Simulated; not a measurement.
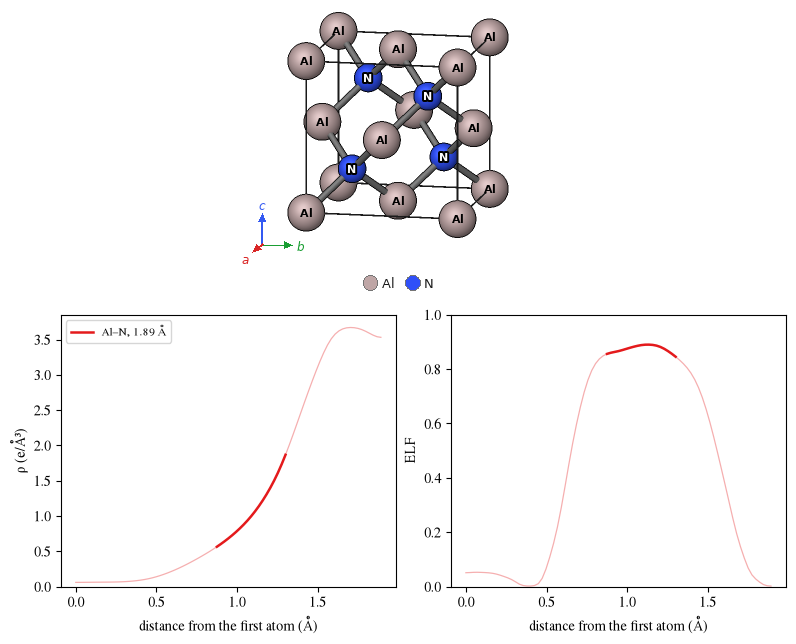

Figure 1: AlN. Valence charge density (pseudo) and electron localisation function along straight lines between neighbouring atoms. Thin, pale parts lie inside the atomic spheres. The structure is drawn too.

Space group F-43m; a structure from a database of computed crystals, not necessarily the ambient phase; computed pressure about 5 GPa in this cell.

Level of theory: Kohn-Sham DFT of a periodic cell, PBE, built-in PAW.

Core electrons are frozen (PAW), and the valence fields are smoothed inside the atomic spheres.

Q: What can be read from the curves?

A: Al–N (1.89 Å): the density is about 0.68 e/Å³ at the midpoint; the ELF peaks at about 0.90 in the valence shell of N, 0.8 Å from its nucleus, and is about 0.85 at the midpoint.

Time and hardware: the PBE single point behind this (2 atoms in its input) took 1.6 s (wall time) on 2 threads of Intel Xeon at 2.5 GHz (Skylake/Cascade Lake), with a peak memory of 0.3 GiB. The host was shared, and the program was a development build.
